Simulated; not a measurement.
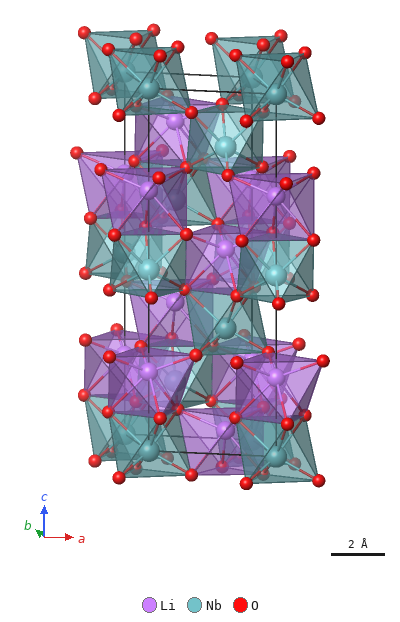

The input geometry (polyhedral view of the cell 3 times as large as that of the calculation, set on its symmetry axes, seen slightly off an axis; polyhedra are completed across the faces of the cell).

LiNbO3: single-point calculation

LiNbO3 (R3c, 10 atoms in the cell), computed with DFT, r2SCAN, plane waves, PAW, no spin polarisation.

The structure derives from an entry of the Crystallography Open Database.

Input file
```yaml
crystal:
  lattice:
    - [2.5687892441, 1.4830911616, 4.6278921106]
    - [-2.5687892441, 1.4830911616, 4.6278921106]
    - [0.0, -2.9661823232, 4.6278921106]
  atoms:
    - { symbol: Li, position: [0.2820697279, 0.2820697279, 0.2820697279] }
    - { symbol: Li, position: [0.7820697279, 0.7820697279, 0.7820697279] }
    - { symbol: Nb, position: [0.0001366435, 0.0001366435, 0.0001366435] }
    - { symbol: Nb, position: [0.5001366435, 0.5001366435, 0.5001366435] }
    - { symbol: O, position: [0.1079454267, 0.3619796572, 0.7196835447] }
    - { symbol: O, position: [0.7196835447, 0.1079454267, 0.3619796572] }
    - { symbol: O, position: [0.3619796572, 0.7196835447, 0.1079454267] }
    - { symbol: O, position: [0.2196835447, 0.8619796572, 0.6079454267] }
    - { symbol: O, position: [0.8619796572, 0.6079454267, 0.2196835447] }
    - { symbol: O, position: [0.6079454267, 0.2196835447, 0.8619796572] }
basis:
  ecutwfc: 500
kpoints:
  mp_grid: { grid: [5, 5, 5] }
hamiltonian:
  xc: r2scan
scf:
  occupations: { method: gaussian, width: 0.02 }
  initial_density: { chi_scale: 0.3 }
output:
  forces: true
  eigenvalues: true
  stress: true
```

Run on 2 threads of Intel Xeon @ 2.50GHz (Skylake/Cascade Lake), 189 GiB of memory available, shared host.

Run as:
```bash
dft run input.yaml --threads 2 --pin off --max-ram 5120MiB --backend cpu --events-out ev --progress --plain --runs-dir out
```

What the program printed
```
Engine: dft, x86_64-unknown-linux-gnu
Pseudopotentials: kind: paw
Pseudopotential: Li, paw, valence charge 3, recommended cutoff 500 eV (meta_gga), Li.paw
Pseudopotential: Nb, paw, valence charge 13, recommended cutoff 500 eV (meta_gga), Nb.paw
Pseudopotential: O, paw, valence charge 6, recommended cutoff 500 eV (meta_gga), O.paw
Functional definition: r2SCAN
  parameter k0 = 0.174
  parameter k1 = 0.065
  parameter a1 = 4.9479
  exchange = r2scan_x(k0 = k0, k1 = k1, a1 = a1)
  correlation = r2scan_c
Crystal: 10 atoms, lattice volume = 105.787 Å³
Basis set: ecut = 500 eV, 2669 PW (Γ), exchange–correlation on 180×180×180 points (64 copies of the dense FFT grid, shifted against one another)
Bands: 44, of which v1, the nominal top of the filled ones, is band 34 counted from 1 (33 counted from 0)
Symmetry: 6 space group operations
Space group: R3c (ITA 161), of the structure as read, at distance tolerance 4.7e-5 Å
k-points: 19 of 125 (time reversal used)
Non-local potential: Li, projectors of the file, l = 0: 3, l = 1: 2, l = 2: 1
Non-local potential: Nb, projectors of the file, l = 0: 3, l = 1: 2, l = 2: 2, l = 3: 1
Non-local potential: O, projectors of the file, l = 0: 2, l = 1: 2, l = 2: 1
PAW form: soft (Blöchl's): semilocal exchange-correlation on the pseudo side does not see the compensation charge
PAW frozen core: Nb, regenerated for the run's functional (the file was generated under x = pbe(κ = 0.804, μ = 0.2195149727645171), c = pbe(β = 0.06672455060314922))
PAW frozen core: O, regenerated for the run's functional (the file was generated under x = pbe(κ = 0.804, μ = 0.2195149727645171), c = pbe(β = 0.06672455060314922))
PAW one-centre angular grid: Li, 302 points (default); XC on 327 of its mesh's 2665 points in the sphere
PAW one-centre angular grid: Nb, 590 points (default); XC on 160 Gauss nodes
PAW one-centre angular grid: O, 302 points (default); XC on 160 Gauss nodes
Initial density: superposition of atomic densities (chi_scale 0.3, normalization cell, long waves kept (reshape's long-wave potential 0.01 eV rms))
Initial wavefunctions: pseudopotential atomic-orbital guess
Functional: x = r2scan, c = r2scan; τ floored in thin density (d = 2e-4 eV/Å³)
SCF iter   1: F=—  HF=-12985.027386 eV  |F-HF|=—  |Δ(HF+E_count)|=         —  Δρ=3.65e-1  dr2=1.79e2  dr2_τ=9.68e0  ethr=3.10e-3  ⟨swp⟩=6.2  Hψ=3343  notcnv=0
preconditioner: auto → Resta (q_TF=auto, 2.535 Å⁻¹)  ε∞=7.5  [insulator: Δε(μ)=0.083 eV  Ē_g=9.789 eV  σ=0.020 eV  W_gap=1.00  n_scr=26 (ndim 8)  ℏωp=25.0 eV  f_vac=0.000  D(μ)=0.04/eV (n_scr^D=0)  ε∞_Penn≈7.5]
SCF iter   2: F=—  HF=-12965.105522 eV  |F-HF|=—  |Δ(HF+E_count)|=    1.99e1  Δρ=1.62e-1  dr2=2.60e1  dr2_τ=1.53e1  ethr=3.10e-3  ⟨swp⟩=4.0  Hψ=2354  notcnv=0  defer=70
SCF iter   3: F=—  HF=-12961.253012 eV  |F-HF|=—  |Δ(HF+E_count)|=    3.85e0  Δρ=4.95e-2  dr2=2.79e0  dr2_τ=1.90e-1  ethr=3.10e-3  ⟨swp⟩=3.1  Hψ=1675  notcnv=0  defer=73
SCF iter   4: F=—  HF=-12961.408983 eV  |F-HF|=—  |Δ(HF+E_count)|=   1.56e-1  Δρ=1.38e-2  dr2=1.91e-1  dr2_τ=2.75e-2  ethr=3.10e-3  ⟨swp⟩=2.1  Hψ=1384  notcnv=0  defer=57
automatic band count: iteration 4 solves 43 bands in place of 44: the levels show a gap, and the empty bands left out lie too high to hold charge; the band table lists the bands solved (type scf.n_extra_bands for more)
SCF iter   5: F=—  HF=-12961.407553 eV  |F-HF|=—  |Δ(HF+E_count)|=   1.43e-3  Δρ=6.96e-3  dr2=7.07e-2  dr2_τ=5.32e-3  ethr=2.81e-4  ⟨swp⟩=2.0  Hψ=1569  notcnv=0  defer=25
automatic band count: iteration 5 solves 40 bands in place of 43: the levels show a gap, and the empty bands left out lie too high to hold charge; the band table lists the bands solved (type scf.n_extra_bands for more)
SCF iter   6: F=—  HF=-12961.393918 eV  |F-HF|=—  |Δ(HF+E_count)|=   1.36e-2  Δρ=1.37e-3  dr2=2.92e-3  dr2_τ=1.33e-4  ethr=1.04e-4  ⟨swp⟩=2.0  Hψ=1166  notcnv=0  defer=25
SCF iter   7: F=—  HF=-12961.393552 eV  |F-HF|=—  |Δ(HF+E_count)|=   3.66e-4  Δρ=2.89e-4  dr2=1.45e-4  dr2_τ=8.06e-6  ethr=4.30e-6  ⟨swp⟩=2.1  Hψ=1231  notcnv=0  defer=25
SCF iter   8: F=—  HF=-12961.393537 eV  |F-HF|=—  |Δ(HF+E_count)|=   1.56e-5  Δρ=8.30e-5  dr2=1.21e-5  dr2_τ=8.58e-7  ethr=2.14e-7  ⟨swp⟩=2.9  Hψ=1374  notcnv=0  defer=25
SCF iter   9: F=—  HF=-12961.393726 eV  |F-HF|=—  |Δ(HF+E_count)|=   1.89e-4  Δρ=1.01e-5  dr2=1.63e-7  dr2_τ=1.28e-8  ethr=1.78e-8  ⟨swp⟩=2.4  Hψ=1197  notcnv=0  defer=25
SCF iter  10: F=-12961.393726 eV  HF=-12961.393726 eV  |F-HF|=4.09e-10  |Δ(HF+E_count)|=   1.10e-8  Δρ=1.70e-6  dr2=2.85e-9  dr2_τ=3.11e-10  ethr=1.47e-10  ⟨swp⟩=7.7  Hψ=2989  notcnv=0
SCF 1 converged in 10 iterations: F = -12961.393726 eV  dr2 = 2.85e-9
  greatest PAW one-centre occupation: 1.001 electrons in one spin orbital (limit 2), on the Nb atom at site 3 (counted from 0), in its partial waves of l = 0
```

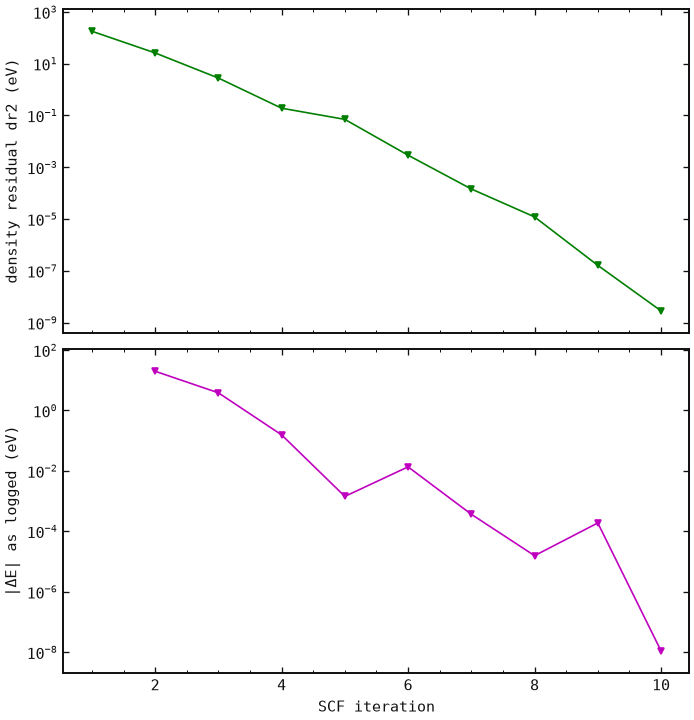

Convergence of the self-consistent field: density residual dr2 and size of the energy change against the SCF iteration. The residual falls at every step.

```
SCF converged after 10 iterations
Free energy (F): -12961.393726 eV
Harris-Foulkes:  -12961.393726 eV  (|F-HF|=4.09e-10)
Internal energy: -12961.393726 eV  (E = F + TS)
E sigma→0 (E₀):  -12961.393726 eV
Fermi energy:    8.911344 eV
--- Per-component energies (eV) ---
  E_band       = -581.761354
  E_kinetic    = 1891.303317
  E_local      = -4256.845726  (includes V_loc(G=0)·N_el)
  E_nonlocal   = 444.837740
  E_hartree    = 1436.712185
  E_xc         = -804.167897
  E_vxc        = -1142.155308  (∫ρ·V_xc dr)
  E_paw        = -7180.310984  (= ΣΔE_a)
  E_vpaw       = -464.974563  (= ΣTr[D̂ρ^β])
  E_aug_tail   = 0.006057  (compensation charges beyond the density's cutoff)
  E_vtau       = 72.644448  (kinetic-family band-sum trace: ∫τ·v_τ [+ j·A + Jᵃ·Aᵃ] dr)
  E_ewald      = -4492.351910
  E_core_change = -0.576507  (= ΣΔE_core)
  E_smearing   = -0.000000  (= −TS)
  E_closure    = -0.000000  (closes the sum)
  Σ components = -12961.393726   (vs F -12961.393726, Δ=0.00e0)
--- Forces (eV/Å), atoms counted from 1 ---
  atom   1  Li     0.00000000     0.00000000     0.00184812
  atom   2  Li     0.00000000     0.00000000     0.00184812
  atom   3  Nb    -0.00000000    -0.00000000    -0.00109877
  atom   4  Nb     0.00000000    -0.00000000    -0.00109877
  atom   5  O     -0.00063092     0.00345273    -0.00025049
  atom   6  O     -0.00267470    -0.00227276    -0.00025049
  atom   7  O      0.00330561    -0.00117998    -0.00025049
  atom   8  O     -0.00330561    -0.00117998    -0.00025049
  atom   9  O      0.00063092     0.00345273    -0.00025049
  atom  10  O      0.00267470    -0.00227276    -0.00025049
  max |Σ_I F_I| component: 4.22e-6 eV/Å
--- Stress (GPa, compression-positive) ---
        0.023766       0.000000      -0.000000
        0.000000       0.023766       0.000000
       -0.000000       0.000000       0.035834
  P = ⅓ Tr σ = 0.0278 GPa (0.278 kbar)
--- Band table (eV; the first three rows and the last of 19) ---
  k-point 0: bands = ["-48.9309", "-48.9142", "-36.7514", "-36.7486", "-24.5217", "-24.5217", "-24.4354", "-24.3445", "-24.3445", "-24.2279", "-11.0190", "-10.3746", "-10.3746", "-9.4548", "-9.2315", "-9.2315", "2.4075", "2.4075", "2.6552", "2.7272", "2.7272", "3.6933", "4.7955", "4.8750", "4.8750", "5.6355", "6.0160", "6.0160", "6.1943", "6.1943", "6.2530", "6.3890", "6.8977", "6.8977", "10.9714", "10.9714", "11.4243", "12.4996", "12.4996", "12.6675"]
  k-point 1: bands = ["-48.9293", "-48.9158", "-36.7512", "-36.7489", "-24.5078", "-24.5057", "-24.4151", "-24.3640", "-24.3623", "-24.2475", "-10.8614", "-10.2859", "-10.2827", "-9.5599", "-9.3838", "-9.3572", "2.3522", "2.4723", "2.8647", "3.0537", "3.1026", "3.7581", "4.3275", "4.5059", "4.5851", "5.6406", "5.6642", "6.0907", "6.0996", "6.3869", "6.4286", "6.4746", "6.7270", "6.8176", "10.9991", "11.0537", "11.4704", "12.3391", "12.6537", "12.6855"]
  k-point 2: bands = ["-48.9251", "-48.9200", "-36.7505", "-36.7496", "-24.4680", "-24.4629", "-24.4128", "-24.4082", "-24.3628", "-24.2990", "-10.4482", "-10.0815", "-10.0400", "-9.8649", "-9.7108", "-9.6585", "2.6243", "2.7857", "3.1524", "3.3903", "3.6165", "3.7398", "3.7868", "4.1810", "4.5800", "4.7970", "5.2564", "5.5222", "6.4240", "6.4408", "6.4847", "6.5933", "6.6909", "6.7973", "11.0812", "11.3122", "11.9296", "11.9858", "12.4628", "12.4678"]
  k-point 18: bands = ["-48.9231", "-48.9220", "-36.7502", "-36.7500", "-24.5005", "-24.4680", "-24.4263", "-24.4022", "-24.3200", "-24.2928", "-10.4413", "-10.2968", "-9.9570", "-9.8557", "-9.7290", "-9.5376", "2.6603", "3.0632", "3.0847", "3.4302", "3.5717", "3.8675", "4.1869", "4.1927", "4.5766", "4.7195", "5.1020", "5.5007", "5.9361", "6.0138", "6.4090", "6.4762", "6.5492", "6.7261", "11.6653", "11.7653", "12.0154", "12.2782", "12.4196", "12.4228"]
```

Summary

| quantity | value |
| --- | --- |
| outcome | converged |
| space group (tolerance 0.01 Å) | R3c (161) |
| electrons treated | 68 |
| free energy | −12961.3937 eV |
| Fermi energy | 8.911 eV |
| gap on the k-point mesh | 4.02 eV |
| pressure | 0.03 GPa |
| largest force (length of the vector) | 0.004 eV/Å |
| wall time | 23 s (CPU time 40 s) |
| peak memory | 0.75 GiB |

Notes

Settings chosen away from the usual ones: kpoints.mp_grid.grid set to [5, 5, 5] (from [6, 6, 6]); scf.initial_density.chi_scale set to 0.3. These settings are looser than, or depart from, a standard set-up, so the numbers are not reference values for this system.
